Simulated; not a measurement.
# Ir (Fm-3m, 1 atom in the cell): vibrational entropy S against temperature, fitted and tested on a withheld row

The database entry behind the starting cell differs from later determinations by our own check (0.1 to 0.3 % short, probably kX units), so it need not match the best structure at ambient conditions.

System: Ir (Fm-3m, 1 atom in the cell), 1 Ir in the cell. Cell as run: a = 2.708, b = 2.708, c = 2.708 Å, angles 60.0, 60.0, 60.0°, 1 atoms. From the study “Ir (Fm-3m, 1 atom in the cell): phonons and vibrational spectra”.

Method: DFT PBEsol, scalar-relativistic, plane waves, PAW; PAW set soft_1. Settings shared by all rows: cutoff 420 eV, 20×20×20 k-mesh, 4×4×4 q-mesh, Methfessel-Paxton occupations, smearing width 0.2 eV, PAW set soft 1. Spin-orbit coupling is left out, which can matter for the heavy elements here. These are harmonic frequencies at zero temperature: anharmonic shifts, linewidths and thermal expansion are left out.

Harmonic thermodynamic functions per atom, from the density of states. Interpolated from a 4×4×4 q mesh.

Results; the value marked ? is withheld:

```
temperature (K)  vibrational entropy S (J/mol-atom/K)
              0                                  0.00
             50                                  2.49
            100                                 10.93
            200                                 24.97
            300                                 34.41
            400                                     ?
            500                                 46.80
            600                                 51.29
            700                                 55.09
            800                                 58.40
            900                                 61.32
           1000                                 63.94
```

**Question.** Choose a law, fit it, and give the withheld vibrational entropy S (temperature = 400 K).

**Law.** At high temperature the harmonic entropy is S = 3R [ln(T/θ₀) + 1] + b/T², with kθ₀ the geometric mean of ħω, so S − 3R ln T is a straight line in 1/T² (3R = 24.943 J/(mol K), T in K). Only rows from 300 K up are used. In symbols, S − 3R ln T = c0 + c1 (10⁴/T²), with vibrational entropy S in J/mol-atom/K.

**Fit.** Least squares on 7 rows: the means are 0.0338953 for 10⁴/T² and -108.245 for S − 3R ln T; the sums about the means are Sxx = 0.00758787 and Sxy = 0.0377738. So c1 = Sxy/Sxx = 4.9782 and c0 = -108.245 − c1 × 0.0338953 = -108.414.

| temperature (K) | 10⁴/T² | S − 3R ln T | computed | fit | computed − fit |
| --- | --- | --- | --- | --- | --- |
| 300 | 0.11111 | -107.8617 | 34.41 | 34.411 | -0.001 |
| 500 | 0.04 | -108.2135 | 46.80 | 46.799 | 0.001 |
| 600 | 0.027778 | -108.2712 | 51.29 | 51.285 | 0.005 |
| 700 | 0.020408 | -108.3162 | 55.09 | 55.094 | -0.004 |
| 800 | 0.015625 | -108.3369 | 58.40 | 58.401 | -0.001 |
| 900 | 0.012346 | -108.3549 | 61.32 | 61.322 | -0.002 |
| 1000 | 0.01 | -108.3629 | 63.94 | 63.939 | 0.001 |

The intercept is 3R (1 − ln θ₀), so θ₀ = exp(1 − c0/3R) = 210 K, or 146 cm⁻¹.

**Prediction.** At temperature = 400 K, 10⁴/T² = 0.0625, the fit gives S − 3R ln T = -108.1029, so the law predicts 41.345 J/mol-atom/K. The computed value is 41.35 J/mol-atom/K, within one unit of its last digit of the prediction. The row lies between fitted rows, so this is an interpolation.

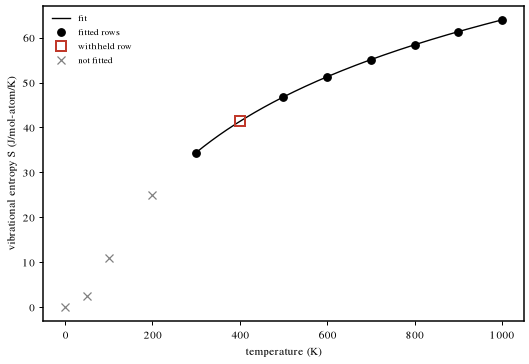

The rows, the fitted law and the withheld row.

Measured cost: 2.1 min on 4 threads of Arm Neoverse V2, shared host (DFPT phonons, PBEsol, Ir, 1 atom, k-mesh 20×20×20, cutoff 420 eV, q-mesh 4×4×4).

[Logs are printed without paths, hosts, clocks, repeated set-up lines and the standing remarks that a program may print on its own settings, such as how far it seeks lower states.]

[Hosts, paths, dates, database ids (printed as entryN), source tags and the programs' standing remarks are cut or masked in the printed files.]
